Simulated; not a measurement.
## CH₆BClSn: geometry relaxation (part 1 of 2)

System: CH₆BClSn.
Method: RKS PBE-D4/def2-SVP.

The geometry: force-field start. Figures and captions count atoms from 1; the log counts them from 0 in places.

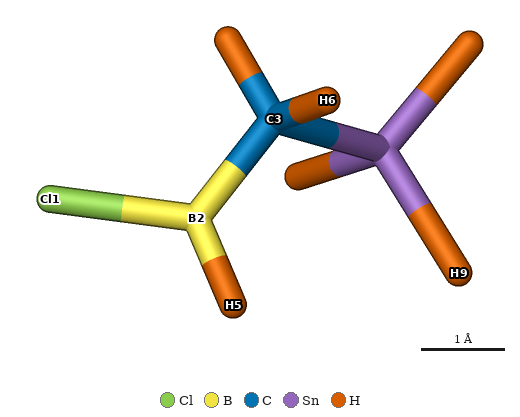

**Figure 1.** The structure as given in the input (stick view, seen at a tilt; atoms are numbered from 1 in the order of the input). Sticks mark near contacts.

## Summary

```csv
quantity,value
outcome,converged
total energy,−20152.2989 eV
mean-field energy,−20152.0686 eV
dispersion energy,−0.2303 eV
SCF solution under orbital rotations,stable
largest force (length of the vector) at the end,0.021 eV/Å
dipole moment,1.71 D
hardware,"4 threads of Arm Neoverse V1, 23 GiB of memory available, shared host"
wall time,25 s (CPU time 89 s)
peak memory,0.16 GiB
```

## The input
```yaml
crystal:
  periodic: [false, false, false]
  atoms:
    - {symbol: Cl, position_ang: [-1.884800, 2.159300, -1.053300]}
    - {symbol: B, position_ang: [-1.294300, 0.957700, 0.134200]}
    - {symbol: C, position_ang: [0.239100, 0.754400, 0.302400]}
    - {symbol: Sn, position_ang: [0.858900, -1.252500, -0.202600]}
    - {symbol: H, position_ang: [-2.046500, 0.301500, 0.746900]}
    - {symbol: H, position_ang: [0.549700, 0.961600, 1.371400]}
    - {symbol: H, position_ang: [0.854200, 1.453400, -0.339200]}
    - {symbol: H, position_ang: [0.384100, -1.543900, -1.873800]}
    - {symbol: H, position_ang: [-0.086700, -2.347800, 0.884500]}
    - {symbol: H, position_ang: [2.509400, -1.494900, 0.032500]}
basis:
  gaussian: {orbitals: def2-SVP}
hamiltonian: {xc: pbe, dispersion: d4}
relax: {f_tol: 0.03, max_steps: 200}
```

Command:
```bash
dft run in.yaml --threads 4 --pin off --events-out ev --progress --plain --max-ram 10444MiB
```

## What the program printed
```
Functional definition: PBE
  name "PBE"
  cite "Perdew, Burke & Ernzerhof, Phys. Rev. Lett. 77, 3865 (1996) doi:10.1103/PhysRevLett.77.3865"
  parent pbe
  parameter kappa = 0.804
  parameter beta = 0.06672455060314922
  exchange = pbe_x(kappa = kappa, mu = beta*pi^2/3)
  correlation = pbe_c(beta = beta)
1146 factors; their error is unknown
mean field evaluation 1: about -20143.2744 eV, gradient 5.7e1 eV
mean field evaluation 2: about -20122.7870 eV, gradient 9.3e1 eV
mean field evaluation 4: about -20151.7836 eV, gradient 5.2e0 eV
mean field evaluation 8: about -20151.8683 eV, gradient 2.9e-1 eV
mean field evaluation 16: about -20151.8363 eV, gradient 2.6e-4 eV
mean field -20151.83633865 eV, -740.5663260400 hartree, gradient 5.6e-5 eV, S^2 0.000000; 0 other end points of the search recorded, 0 dependent functions left out
the calculation of the forces begins
reference -20151.83638091 eV, -740.5663275932 hartree; 28, 28 occupied and 74, 74 virtual orbitals, 1146 factors
relax step   1: F+E_penalty+E_count = -20152.05673350 eV  Δ(F+E_penalty+E_count) = +0.000e0 eV  max|allowed force component| = 1.350e0 eV/Å  Δτ_max = 0.0000 Å  (27 SCF iters, accepted)
these checks for a lower state are left out or cut short: starts, cluster_reference, orbital_swaps, neighbouring_geometries, increment
1146 factors; their error is unknown
mean field -20151.95260672 eV, -740.5705988130 hartree, gradient 8.5e-6 eV, S^2 0.000000; 0 other end points of the search recorded, 0 dependent functions left out
[... from here on the field's lines of each further geometry are left out, up to the last ...]
relax step   2: F+E_penalty+E_count = -20152.17332769 eV  Δ(F+E_penalty+E_count) = -1.166e-1 eV  max|allowed force component| = 8.780e-1 eV/Å  Δτ_max = 0.1491 Å  (27 SCF iters, accepted)
relax step   3: F+E_penalty+E_count = -20152.24284803 eV  Δ(F+E_penalty+E_count) = -6.952e-2 eV  max|allowed force component| = 6.695e-1 eV/Å  Δτ_max = 0.1564 Å  (26 SCF iters, accepted)
relax step   4: F+E_penalty+E_count = -20152.26269886 eV  Δ(F+E_penalty+E_count) = -1.985e-2 eV  max|allowed force component| = 3.721e-1 eV/Å  Δτ_max = 0.0690 Å  (27 SCF iters, accepted)
relax step   5: F+E_penalty+E_count = -20152.28351540 eV  Δ(F+E_penalty+E_count) = -2.082e-2 eV  max|allowed force component| = 1.425e-1 eV/Å  Δτ_max = 0.1270 Å  (27 SCF iters, accepted)
relax step   6: F+E_penalty+E_count = -20152.28907605 eV  Δ(F+E_penalty+E_count) = -5.561e-3 eV  max|allowed force component| = 1.148e-1 eV/Å  Δτ_max = 0.0959 Å  (26 SCF iters, accepted)
relax step   7: F+E_penalty+E_count = -20152.29328800 eV  Δ(F+E_penalty+E_count) = -4.212e-3 eV  max|allowed force component| = 1.183e-1 eV/Å  Δτ_max = 0.0890 Å  (27 SCF iters, accepted)
relax step   8: F+E_penalty+E_count = -20152.29488057 eV  Δ(F+E_penalty+E_count) = -1.593e-3 eV  max|allowed force component| = 9.893e-2 eV/Å  Δτ_max = 0.0450 Å  (27 SCF iters, accepted)
relax step   9: F+E_penalty+E_count = -20152.29596824 eV  Δ(F+E_penalty+E_count) = -1.088e-3 eV  max|allowed force component| = 4.152e-2 eV/Å  Δτ_max = 0.0323 Å  (28 SCF iters, accepted)
relax step  10: F+E_penalty+E_count = -20152.29623931 eV  Δ(F+E_penalty+E_count) = -2.711e-4 eV  max|allowed force component| = 2.266e-2 eV/Å  Δτ_max = 0.0212 Å  (26 SCF iters, accepted)
relax step  11: F+E_penalty+E_count = -20152.29641769 eV  Δ(F+E_penalty+E_count) = -1.784e-4 eV  max|allowed force component| = 5.722e-2 eV/Å  Δτ_max = 0.0404 Å  (27 SCF iters, accepted)
relax step  12: F+E_penalty+E_count = -20152.29682644 eV  Δ(F+E_penalty+E_count) = -4.087e-4 eV  max|allowed force component| = 6.467e-2 eV/Å  Δτ_max = 0.0503 Å  (27 SCF iters, accepted)
relax step  13: F+E_penalty+E_count = -20152.29718531 eV  Δ(F+E_penalty+E_count) = -3.589e-4 eV  max|allowed force component| = 3.719e-2 eV/Å  Δτ_max = 0.0323 Å  (26 SCF iters, accepted)
relax step  14: F+E_penalty+E_count = -20152.29760592 eV  Δ(F+E_penalty+E_count) = -4.206e-4 eV  max|allowed force component| = 4.231e-2 eV/Å  Δτ_max = 0.0678 Å  (27 SCF iters, accepted)
relax step  15: F+E_penalty+E_count = -20152.29777419 eV  Δ(F+E_penalty+E_count) = -1.683e-4 eV  max|allowed force component| = 4.234e-2 eV/Å  Δτ_max = 0.0415 Å  (27 SCF iters, accepted)
relax step  16: F+E_penalty+E_count = -20152.29811173 eV  Δ(F+E_penalty+E_count) = -3.375e-4 eV  max|allowed force component| = 3.171e-2 eV/Å  Δτ_max = 0.0138 Å  (27 SCF iters, accepted)
relax step  17: F+E_penalty+E_count = -20152.29834102 eV  Δ(F+E_penalty+E_count) = -2.293e-4 eV  max|allowed force component| = 2.802e-2 eV/Å  Δτ_max = 0.0287 Å  (27 SCF iters, accepted)
relax step  18: F+E_penalty+E_count = -20152.29854020 eV  Δ(F+E_penalty+E_count) = -1.992e-4 eV  max|allowed force component| = 2.868e-2 eV/Å  Δτ_max = 0.0328 Å  (26 SCF iters, accepted)
relax step  19: F+E_penalty+E_count = -20152.29866754 eV  Δ(F+E_penalty+E_count) = -1.273e-4 eV  max|allowed force component| = 4.045e-2 eV/Å  Δτ_max = 0.0652 Å  (26 SCF iters, accepted)
relax step  20: F+E_penalty+E_count = -20152.29875582 eV  Δ(F+E_penalty+E_count) = -8.828e-5 eV  max|allowed force component| = 3.782e-2 eV/Å  Δτ_max = 0.0053 Å  (22 SCF iters, accepted)
relax step  21: F+E_penalty+E_count = -20152.29885518 eV  Δ(F+E_penalty+E_count) = -9.937e-5 eV  max|allowed force component| = 3.278e-2 eV/Å  Δτ_max = 0.0162 Å  (28 SCF iters, accepted)
the calculation of the forces begins
reference -20152.06862951 eV, -740.5748625717 hartree; 28, 28 occupied and 74, 74 virtual orbitals, 1146 factors
relax step  22: F+E_penalty+E_count = -20152.29890465 eV  Δ(F+E_penalty+E_count) = -4.947e-5 eV  max|allowed force component| = 1.567e-2 eV/Å  Δτ_max = 0.0209 Å  (28 SCF iters, accepted)
```

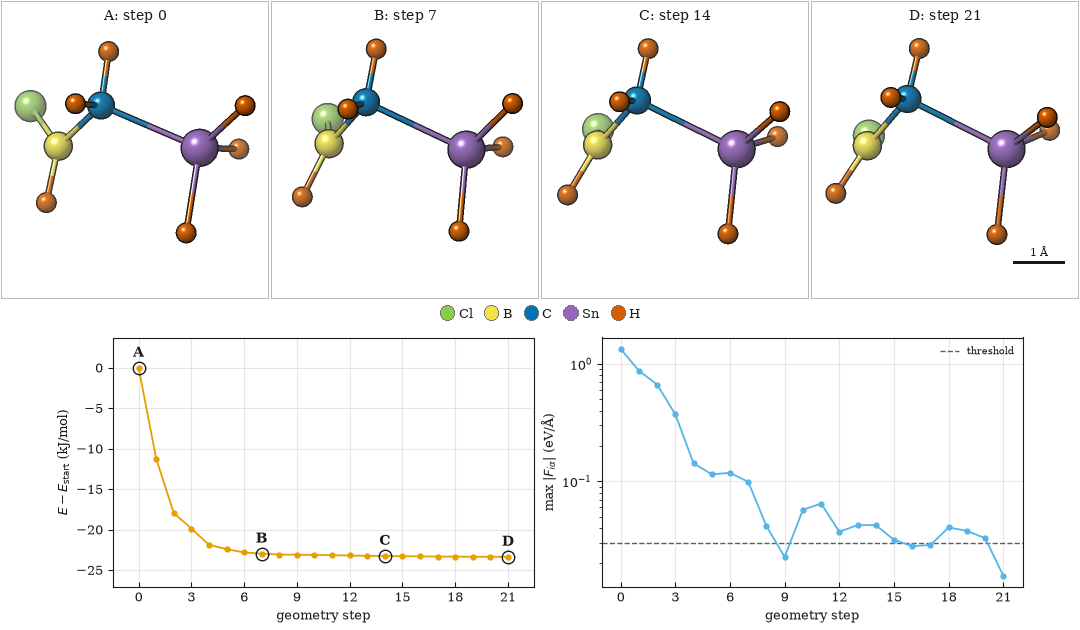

**Figure 2.** Frames of the relaxation (ball-and-stick view, seen at a tilt) above the curves, on which the letters mark them (the first geometry is step 0 here and step 1 in the log).

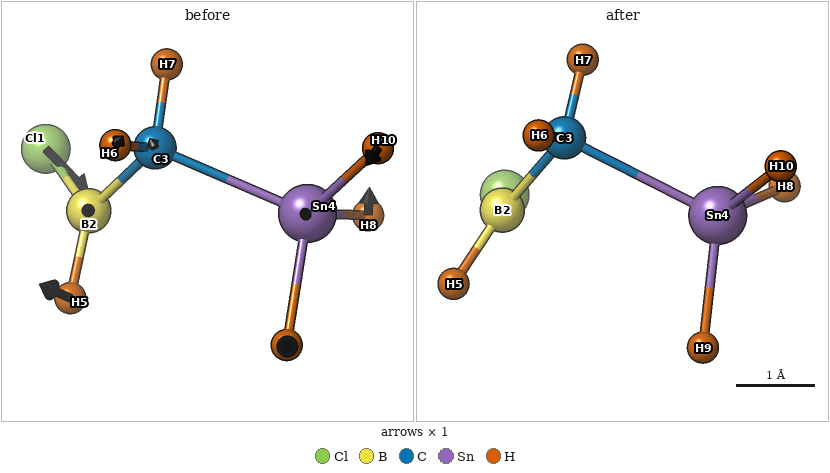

**Figure 3.** Before (left) and after (right) the relaxation, at one scale (ball-and-stick view, seen at a tilt). The black arrows give the displacements, at true length. The energy falls by 23.4 kJ/mol in 21 geometry steps. Largest force component: 1.3 eV/Å at the start, 0.016 eV/Å at the end. The atom that moves furthest after the best rigid fit is Cl1 (0.83 Å). Largest moves by element: Cl 0.83 Å, H 0.58 Å, C 0.16 Å, B 0.15 Å, Sn 0.15 Å. Distances before and after: Sn4–H9 1.810 → 1.725 Å, C3–Sn4 2.160 → 2.220 Å, B2–H5 1.171 → 1.215 Å, Sn4–H10 1.685 → 1.728 Å. Among the angles that change: B2–C3–Sn4 112.3° → 102.5°, H6–C3–H7 105.9° → 112.0°, C3–Sn4–H10 112.5° → 106.7°. (Atoms are counted from 1 in the order of the input.)

```
1146 factors; their error is unknown
mean field -20152.06858696 eV, -740.5748610080 hartree, gradient 1.7e-5 eV, S^2 0.000000; 1 other end points of the search recorded, 0 dependent functions left out
the calculation of the forces begins
reference -20152.06862951 eV, -740.5748625717 hartree; 28, 28 occupied and 74, 74 virtual orbitals, 1146 factors
Total energy: -20152.29894720 eV, -740.5833265908 hartree
Atom 0 at    -2.034139     1.369722    -1.256920 Å, force     0.003791    -0.004277     0.009602 eV/Å
Atom 1 at    -1.220058     0.943721     0.263306 Å, force    -0.001063     0.013265    -0.015668 eV/Å
Atom 2 at     0.309483     0.885183     0.349064 Å, force     0.000918    -0.010136     0.001108 eV/Å
Atom 3 at     0.745553    -1.201700    -0.271260 Å, force     0.006340     0.008480    -0.003865 eV/Å
Atom 4 at    -1.947969     0.639026     1.187728 Å, force    -0.005064    -0.004850     0.004312 eV/Å
Atom 5 at     0.729091     0.954251     1.371251 Å, force     0.002732     0.001332     0.000389 eV/Å
Atom 6 at     0.880454     1.498013    -0.374977 Å, force    -0.001458     0.000168    -0.000458 eV/Å
Atom 7 at     0.658571    -1.284319    -1.990800 Å, force     0.000120     0.000118     0.000630 eV/Å
Atom 8 at    -0.380993    -2.294782     0.443649 Å, force    -0.005773    -0.004320     0.003421 eV/Å
Atom 9 at     2.343107    -1.560316     0.281960 Å, force    -0.000543     0.000221     0.000531 eV/Å
Dipole moment:     0.326637    -0.101406     0.102287 e Å
```

## Trajectory as extended XYZ (Å, eV, eV/Å), 22 frames, from step=1 to step=22
```
10
Properties=species:S:1:pos:R:3:forces:R:3 step=1 energy=-20152.05673
Cl   -1.8848    2.1593   -1.0533   -0.0448  -0.4306   0.3564
B    -1.2943    0.9577    0.1342    1.1725   0.6616  -0.8552
C     0.2391    0.7544    0.3024    0.5110   1.3496   0.0984
Sn    0.8589   -1.2525   -0.2026   -1.3077  -0.8628   0.1268
H    -2.0465    0.3015    0.7469   -0.9846  -0.3853   0.5148
H     0.5497    0.9616    1.3714   -0.2035  -0.4384  -0.4482
H     0.8542    1.4534   -0.3392   -0.3817  -0.3523   0.3219
H     0.3841   -1.5439   -1.8738    0.1691   0.0326   0.3836
H    -0.0867   -2.3478    0.8845    0.5014   0.4427  -0.5566
H     2.5094   -1.4949    0.0325    0.5684  -0.0171   0.0580
10
Properties=species:S:1:pos:R:3:forces:R:3 step=2 energy=-20152.17333
Cl   -1.9309    2.0700   -1.1288    0.0907  -0.2888   0.2047
B    -1.2609    0.9855    0.1206    0.4017   0.3151  -0.2276
C     0.2727    0.8185    0.2898   -0.1547   0.4710   0.6278
Sn    0.7604   -1.2738   -0.1811    0.8780   0.5651  -0.5685
H    -2.0554    0.3968    0.8127   -0.1974  -0.0848   0.0853
H     0.5620    0.8587    1.3829   -0.1836  -0.0540  -0.5298
H     0.8897    1.5573   -0.2803   -0.0775  -0.4713   0.0622
H     0.3839   -1.6049   -1.8104   -0.0760  -0.0127  -0.3192
H    -0.0177   -2.3959    0.7614   -0.5300  -0.4994   0.6653
H     2.4792   -1.4634    0.0363   -0.1512   0.0596  -0.0002
10
Properties=species:S:1:pos:R:3:forces:R:3 step=3 energy=-20152.24285
Cl   -1.9125    1.9401   -1.2140    0.1221  -0.1532   0.3588
B    -1.2575    1.0189    0.1744    0.1816  -0.2604  -0.6695
C     0.2673    0.8141    0.3396    0.0116   0.5006   0.3389
Sn    0.7719   -1.2546   -0.2238    0.1910   0.1457  -0.1498
H    -2.0730    0.4295    0.8531   -0.0720   0.1669   0.1621
H     0.5678    0.8503    1.4201   -0.0324  -0.1048  -0.3231
H     0.9201    1.4898   -0.2629   -0.1595  -0.1795   0.1426
H     0.3818   -1.5610   -1.8721   -0.0307   0.0352  -0.0578
H    -0.0633   -2.3450    0.7831   -0.1582  -0.1790   0.1961
H     2.4805   -1.4333    0.0055   -0.0535   0.0284   0.0018
10
Properties=species:S:1:pos:R:3:forces:R:3 step=4 energy=-20152.26270
Cl   -1.9068    1.9421   -1.2125    0.1628  -0.3486   0.2963
B    -1.2488    0.9610    0.1381    0.0336   0.3721  -0.1951
C     0.2737    0.8121    0.3477   -0.1026   0.2280  -0.0328
Sn    0.7823   -1.2493   -0.2366   -0.1158  -0.1325   0.0636
H    -2.0749    0.4395    0.8677    0.0477   0.0123  -0.0716
H     0.5599    0.8402    1.4233   -0.0102  -0.1020  -0.1087
H     0.9303    1.4784   -0.2539   -0.1375  -0.0644   0.0967
H     0.3664   -1.5376   -1.8916    0.0143   0.0183   0.0767
H    -0.0825   -2.3217    0.8200    0.0797   0.0363  -0.1108
H     2.4835   -1.4159    0.0010    0.0280  -0.0193  -0.0143
10
Properties=species:S:1:pos:R:3:forces:R:3 step=5 energy=-20152.28351
Cl   -1.9041    1.8341   -1.2793    0.0999  -0.1287   0.1425
B    -1.2428    0.9904    0.1418   -0.0545   0.0004  -0.0376
C     0.2675    0.8303    0.3668    0.0399   0.0215  -0.1244
Sn    0.7710   -1.2445   -0.2404   -0.0646   0.0893  -0.0343
H    -2.0566    0.5054    0.9091   -0.0156   0.0486  -0.0657
H     0.5527    0.8003    1.4349    0.0166   0.0136   0.1147
H     0.9430    1.4936   -0.2087   -0.0267  -0.0303  -0.0117
H     0.3520   -1.5176   -1.8920   -0.0036   0.0118   0.0108
H    -0.0761   -2.3346    0.7926    0.0023  -0.0242   0.0009
H     2.4764   -1.4086   -0.0218    0.0064  -0.0020   0.0047
```
